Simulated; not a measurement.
**Run report: PF5, molecular dynamics (part 1 of 2)**

PF5, SMILES FP(F)(F)(F)F, computed with RKS PBE/def2-SVP.

The geometry comes from this level: PBE0-D4/def2-TZVP. Figures and captions count atoms from 1; the log counts them from 0 in places.

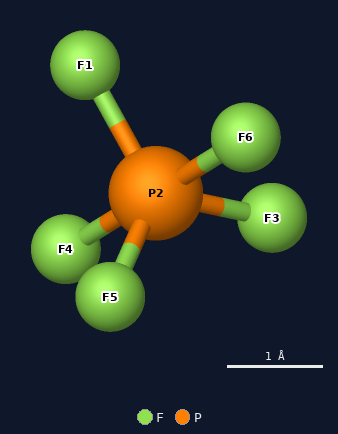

Fig. 1: The input geometry (ball-and-stick view, seen at a tilt; atoms are numbered from 1 in the order of the input). Bond lengths as drawn: F–P 1.54 to 1.58 Å.

**Results in brief**

| quantity | value |
| --- | --- |
| outcome | finished |
| mean temperature over the second half | 612 K |
| trajectory | 30 steps, 30 fs |
| ensemble | nvt_nose_hoover |
| temperature in the input | 1000 K |
| time step | 1 fs |
| potential energy (last step) | −22845.4009 eV |
| SCF solution under orbital rotations (last step) | stable |
| largest force (length of the vector) (last step) | 2.746 eV/Å |
| dipole moment (last step) | 0.12 D |
| hardware | 4 threads of Arm Neoverse V2, 23 GiB of memory available, shared host |
| wall time | 17 s (CPU time 61 s) |
| peak memory | 0.38 GiB |

So short a trajectory is not equilibrated. The mean temperature stays far from the 1000 K of the thermostat over the second half: the run isn't equilibrated.

**The input**
```yaml
crystal:
  periodic: [false, false, false]
  atoms:
    - {symbol: F, position_ang: [-0.029724, -1.188604, 0.981755]}
    - {symbol: P, position_ang: [0.000004, 0.000004, -0.000001]}
    - {symbol: F, position_ang: [-1.313889, 0.531263, -0.607423]}
    - {symbol: F, position_ang: [0.153697, -1.003060, -1.209737]}
    - {symbol: F, position_ang: [1.343607, 0.657354, -0.374339]}
    - {symbol: F, position_ang: [-0.153695, 1.003053, 1.209746]}
basis:
  gaussian: {orbitals: def2-SVP}
hamiltonian: {xc: {name: PBE}}
md: {timestep: 1 fs, n_steps: 30, ensemble: nvt_nose_hoover, temperature: 1000, initial_velocities: maxwell_boltzmann, seed: 65}
```

Command:
```bash
dft run in.yaml --threads 4 --pin off --events-out ev --progress --plain --max-ram 10444MiB
```

**Output**
```
Functional definition: PBE
  name "PBE"
  cite "Perdew, Burke & Ernzerhof, Phys. Rev. Lett. 77, 3865 (1996) doi:10.1103/PhysRevLett.77.3865"
  parent pbe
  parameter kappa = 0.804
  parameter beta = 0.06672455060314922
  exchange = pbe_x(kappa = kappa, mu = beta*pi^2/3)
  correlation = pbe_c(beta = beta)
947 factors; their error is unknown
mean field evaluation 1: about -22839.8817 eV, gradient 6.2e1 eV
mean field evaluation 2: about -22828.4219 eV, gradient 1.1e2 eV
mean field evaluation 4: about -22845.6681 eV, gradient 2.6e0 eV
mean field evaluation 8: about -22845.6218 eV, gradient 6.6e-3 eV
mean field -22845.62182282 eV, -839.5611166700 hartree, gradient 4.2e-5 eV, S^2 0.000000; 0 other end points of the search recorded, 0 dependent functions left out
the calculation of the forces begins
reference -22845.62183545 eV, -839.5611171340 hartree; 30, 30 occupied and 58, 58 virtual orbitals, 947 factors
md step     0: t =     0.00 fs  T =  1000.0 K  F+E_penalty+E_count = -22845.62182282 eV  E_kin = 0.517040 eV  conserved = -22845.10478282 eV  (24 SCF iters)
these checks for a lower state are left out or cut short: starts, cluster_reference, orbital_swaps, neighbouring_geometries, increment
947 factors; their error is unknown
mean field evaluation 16: about -22845.6378 eV, gradient 5.0e-3 eV
mean field -22845.58136428 eV, -839.5596298460 hartree, gradient 3.0e-5 eV, S^2 0.000000; 0 other end points of the search recorded, 0 dependent functions left out
the calculation of the forces begins
reference -22845.58137694 eV, -839.5596303112 hartree; 30, 30 occupied and 58, 58 virtual orbitals, 947 factors
md step     1: t =     1.00 fs  T =   922.1 K  F+E_penalty+E_count = -22845.58136428 eV  E_kin = 0.476772 eV  conserved = -22845.10459317 eV  (23 SCF iters)
[... from here on the SCF iterations and repeated set-up lines of each step are left out, up to the last step ...]
md step     2: t =     2.00 fs  T =   839.0 K  F+E_penalty+E_count = -22845.53814546 eV  E_kin = 0.433781 eV  conserved = -22845.10437293 eV  (23 SCF iters)
md step     3: t =     3.00 fs  T =   757.8 K  F+E_penalty+E_count = -22845.49591785 eV  E_kin = 0.391806 eV  conserved = -22845.10414124 eV  (23 SCF iters)
md step     4: t =     4.00 fs  T =   685.9 K  F+E_penalty+E_count = -22845.45852171 eV  E_kin = 0.354661 eV  conserved = -22845.10392637 eV  (23 SCF iters)
md step     5: t =     5.00 fs  T =   630.1 K  F+E_penalty+E_count = -22845.42944457 eV  E_kin = 0.325806 eV  conserved = -22845.10375854 eV  (23 SCF iters)
md step     6: t =     6.00 fs  T =   595.5 K  F+E_penalty+E_count = -22845.41135003 eV  E_kin = 0.307878 eV  conserved = -22845.10366592 eV  (23 SCF iters)
md step     7: t =     7.00 fs  T =   584.6 K  F+E_penalty+E_count = -22845.40565579 eV  E_kin = 0.302280 eV  conserved = -22845.10366546 eV  (24 SCF iters)
md step     8: t =     8.00 fs  T =   597.5 K  F+E_penalty+E_count = -22845.41226921 eV  E_kin = 0.308918 eV  conserved = -22845.10376270 eV  (24 SCF iters)
md step     9: t =     9.00 fs  T =   630.8 K  F+E_penalty+E_count = -22845.42953833 eV  E_kin = 0.326158 eV  conserved = -22845.10394352 eV  (25 SCF iters)
md step    10: t =    10.00 fs  T =   678.9 K  F+E_penalty+E_count = -22845.45446846 eV  E_kin = 0.351038 eV  conserved = -22845.10418018 eV  (23 SCF iters)
md step    11: t =    11.00 fs  T =   734.4 K  F+E_penalty+E_count = -22845.48315629 eV  E_kin = 0.379696 eV  conserved = -22845.10443613 eV  (23 SCF iters)
md step    12: t =    12.00 fs  T =   789.0 K  F+E_penalty+E_count = -22845.51135995 eV  E_kin = 0.407927 eV  conserved = -22845.10467238 eV  (23 SCF iters)
md step    13: t =    13.00 fs  T =   835.1 K  F+E_penalty+E_count = -22845.53509557 eV  E_kin = 0.431777 eV  conserved = -22845.10485769 eV  (23 SCF iters)
md step    14: t =    14.00 fs  T =   866.5 K  F+E_penalty+E_count = -22845.55114094 eV  E_kin = 0.448038 eV  conserved = -22845.10497096 eV  (23 SCF iters)
md step    15: t =    15.00 fs  T =   879.2 K  F+E_penalty+E_count = -22845.55737837 eV  E_kin = 0.454594 eV  conserved = -22845.10500220 eV  (24 SCF iters)
md step    16: t =    16.00 fs  T =   871.4 K  F+E_penalty+E_count = -22845.55295021 eV  E_kin = 0.450574 eV  conserved = -22845.10495722 eV  (24 SCF iters)
md step    17: t =    17.00 fs  T =   843.9 K  F+E_penalty+E_count = -22845.53822014 eV  E_kin = 0.436323 eV  conserved = -22845.10484594 eV  (25 SCF iters)
md step    18: t =    18.00 fs  T =   799.2 K  F+E_penalty+E_count = -22845.51461202 eV  E_kin = 0.413241 eV  conserved = -22845.10468572 eV  (26 SCF iters)
md step    19: t =    19.00 fs  T =   741.8 K  F+E_penalty+E_count = -22845.48435350 eV  E_kin = 0.383533 eV  conserved = -22845.10449563 eV  (25 SCF iters)
md step    20: t =    20.00 fs  T =   676.8 K  F+E_penalty+E_count = -22845.45018628 eV  E_kin = 0.349918 eV  conserved = -22845.10429409 eV  (27 SCF iters)
md step    21: t =    21.00 fs  T =   609.9 K  F+E_penalty+E_count = -22845.41507863 eV  E_kin = 0.315348 eV  conserved = -22845.10409724 eV  (25 SCF iters)
md step    22: t =    22.00 fs  T =   546.9 K  F+E_penalty+E_count = -22845.38196722 eV  E_kin = 0.282745 eV  conserved = -22845.10391897 eV  (24 SCF iters)
md step    23: t =    23.00 fs  T =   492.8 K  F+E_penalty+E_count = -22845.35353979 eV  E_kin = 0.254788 eV  conserved = -22845.10376934 eV  (26 SCF iters)
md step    24: t =    24.00 fs  T =   452.1 K  F+E_penalty+E_count = -22845.33206790 eV  E_kin = 0.233748 eV  conserved = -22845.10365574 eV  (26 SCF iters)
md step    25: t =    25.00 fs  T =   428.1 K  F+E_penalty+E_count = -22845.31928386 eV  E_kin = 0.221358 eV  conserved = -22845.10358254 eV  (26 SCF iters)
md step    26: t =    26.00 fs  T =   423.1 K  F+E_penalty+E_count = -22845.31629982 eV  E_kin = 0.218741 eV  conserved = -22845.10355323 eV  (26 SCF iters)
md step    27: t =    27.00 fs  T =   437.8 K  F+E_penalty+E_count = -22845.32355665 eV  E_kin = 0.226350 eV  conserved = -22845.10356860 eV  (26 SCF iters)
md step    28: t =    28.00 fs  T =   471.8 K  F+E_penalty+E_count = -22845.34080481 eV  E_kin = 0.243954 eV  conserved = -22845.10362863 eV  (25 SCF iters)
md step    29: t =    29.00 fs  T =   523.4 K  F+E_penalty+E_count = -22845.36710739 eV  E_kin = 0.270637 eV  conserved = -22845.10373084 eV  (24 SCF iters)
these checks for a lower state are left out or cut short: starts, cluster_reference, orbital_swaps, neighbouring_geometries, increment
947 factors; their error is unknown
mean field -22845.40087238 eV, -839.5529968911 hartree, gradient 2.6e-5 eV, S^2 0.000000; 0 other end points of the search recorded, 0 dependent functions left out
the calculation of the forces begins
reference -22845.40088396 eV, -839.5529973165 hartree; 30, 30 occupied and 58, 58 virtual orbitals, 947 factors
947 factors; their error is unknown
mean field evaluation 192: about -22845.4521 eV, gradient 1.1e-1 eV
mean field -22845.40087238 eV, -839.5529968911 hartree, gradient 2.6e-5 eV, S^2 0.000000; 1 other end points of the search recorded, 0 dependent functions left out
the calculation of the forces begins
reference -22845.40088396 eV, -839.5529973165 hartree; 30, 30 occupied and 58, 58 virtual orbitals, 947 factors
md step    30: t =    30.00 fs  T =   589.6 K  F+E_penalty+E_count = -22845.40087238 eV  E_kin = 0.304831 eV  conserved = -22845.10387212 eV  (27 SCF iters)
```

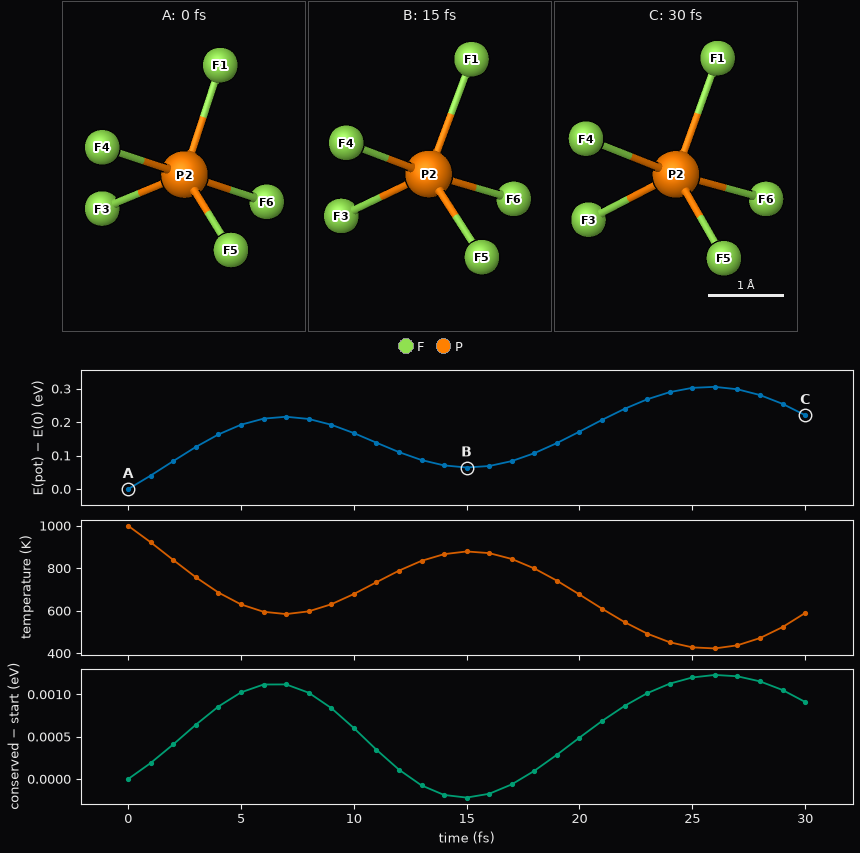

Fig. 2: Frames of the molecular dynamics (ball-and-stick, seen at a tilt) above the curves, on which the letters mark them. The trajectory kept here has 31 frames over 30 fs. The temperature starts at 1000 K, ranges from 423 to 1000 K and averages 612 K over the second half. The potential energy ends 0.221 eV above its first value. The conserved quantity stays within 0.0014 eV. After an unweighted best fit of the last frame on the first, the root-mean-square displacement is 0.13 Å.

```
Total energy: -22845.40088396 eV, -839.5529973165 hartree
Atom 0 at     0.031784    -1.273340     1.058947 Å, force    -0.088586     1.420583    -1.223362 eV/Å
Atom 1 at    -0.009896    -0.001772     0.000872 Å, force     0.308177    -0.425201     0.206620 eV/Å
Atom 2 at    -1.319354     0.638938    -0.728314 Å, force     1.127115    -0.525829     0.953358 eV/Å
Atom 3 at     0.101648    -1.146184    -1.266959 Å, force     0.061067     1.966792     1.915332 eV/Å
Atom 4 at     1.372789     0.761530    -0.409074 Å, force    -1.349955    -1.090815     0.175310 eV/Å
Atom 5 at    -0.170730     1.021958     1.343979 Å, force    -0.057818    -1.345530    -2.027258 eV/Å
Dipole moment:    -0.017033     0.017364    -0.007630 e Å
```

**Trajectory as extended XYZ (Å, eV, eV/Å), 31 frames, from step=0 to step=30**
```
6
Properties=species:S:1:pos:R:3:forces:R:3 step=0 time_fs=0.0 energy=-22845.62182 temperature=1000.0
F    -0.0297   -1.1886    0.9818   -0.0425  -1.7025   1.4062
P     0.0000    0.0000    0.0000   -0.0002  -0.0003   0.0002
F    -1.3139    0.5313   -0.6074   -1.8821   0.7611  -0.8702
F     0.1537   -1.0031   -1.2097    0.1596  -1.0412  -1.2559
F     1.3436    0.6574   -0.3743    1.9247   0.9417  -0.5363
F    -0.1537    1.0031    1.2097   -0.1595   1.0413   1.2558
6
Properties=species:S:1:pos:R:3:forces:R:3 step=1 time_fs=1.0 energy=-22845.58136 temperature=922.1
F    -0.0272   -1.1873    0.9843   -0.0445  -1.7951   1.4138
P     0.0000   -0.0019   -0.0017   -0.1190   0.1024   0.0282
F    -1.3143    0.5348   -0.6129   -1.7868   0.7349  -0.8099
F     0.1486   -0.9995   -1.2000    0.2554  -1.3307  -1.6348
F     1.3412    0.6635   -0.3696    1.9977   0.8871  -0.6656
F    -0.1483    0.9916    1.2009   -0.3029   1.4016   1.6682
6
Properties=species:S:1:pos:R:3:forces:R:3 step=2 time_fs=2.0 energy=-22845.53814 temperature=839.0
F    -0.0248   -1.1870    0.9875   -0.0450  -1.8436   1.3830
P    -0.0001   -0.0037   -0.0033   -0.2256   0.2060   0.0606
F    -1.3156    0.5387   -0.6187   -1.6492   0.6913  -0.7290
F     0.1436   -0.9966   -1.1910    0.3463  -1.6051  -1.9937
F     1.3399    0.6701   -0.3652    2.0196   0.8063  -0.7830
F    -0.1430    0.9808    1.1929   -0.4461   1.7452   2.0621
6
Properties=species:S:1:pos:R:3:forces:R:3 step=3 time_fs=3.0 energy=-22845.49592 temperature=757.8
F    -0.0223   -1.1875    0.9914   -0.0446  -1.8453   1.3128
P    -0.0002   -0.0055   -0.0050   -0.3129   0.3072   0.0991
F    -1.3177    0.5430   -0.6250   -1.4748   0.6319  -0.6304
F     0.1388   -0.9945   -1.1831    0.4295  -1.8525  -2.3178
F     1.3396    0.6771   -0.3611    1.9879   0.6996  -0.8858
F    -0.1379    0.9709    1.1859   -0.5851   2.0591   2.4221
6
Properties=species:S:1:pos:R:3:forces:R:3 step=4 time_fs=4.0 energy=-22845.45852 temperature=685.9
F    -0.0199   -1.1890    0.9960   -0.0435  -1.7996   1.2040
P    -0.0005   -0.0072   -0.0066   -0.3758   0.4024   0.1443
F    -1.3206    0.5476   -0.6315   -1.2702   0.5587  -0.5172
F     0.1342   -0.9933   -1.1764    0.5023  -2.0604  -2.5918
F     1.3403    0.6844   -0.3576    1.9029   0.5690  -0.9716
F    -0.1332    0.9620    1.1801   -0.7159   2.3299   2.7322
6
Properties=species:S:1:pos:R:3:forces:R:3 step=5 time_fs=5.0 energy=-22845.42945 temperature=630.1
F    -0.0175   -1.1914    1.0012   -0.0422  -1.7078   1.0592
P    -0.0008   -0.0087   -0.0081   -0.4119   0.4880   0.1958
F    -1.3242    0.5525   -0.6383   -1.0420   0.4739  -0.3927
F     0.1298   -0.9932   -1.1709    0.5626  -2.2169  -2.8012
F     1.3419    0.6921   -0.3545    1.7674   0.4174  -1.0387
F    -0.1288    0.9544    1.1758   -0.8341   2.5454   2.9775
6
Properties=species:S:1:pos:R:3:forces:R:3 step=6 time_fs=6.0 energy=-22845.41135 temperature=595.5
F    -0.0151   -1.1947    1.0069   -0.0411  -1.5734   0.8828
P    -0.0013   -0.0101   -0.0096   -0.4206   0.5607   0.2520
F    -1.3282    0.5576   -0.6453   -0.7971   0.3798  -0.2603
F     0.1258   -0.9943   -1.1669    0.6088  -2.3117  -2.9341
F     1.3445    0.6999   -0.3519    1.5862   0.2491  -1.0859
F    -0.1248    0.9480    1.1729   -0.9361   2.6955   3.1455
```
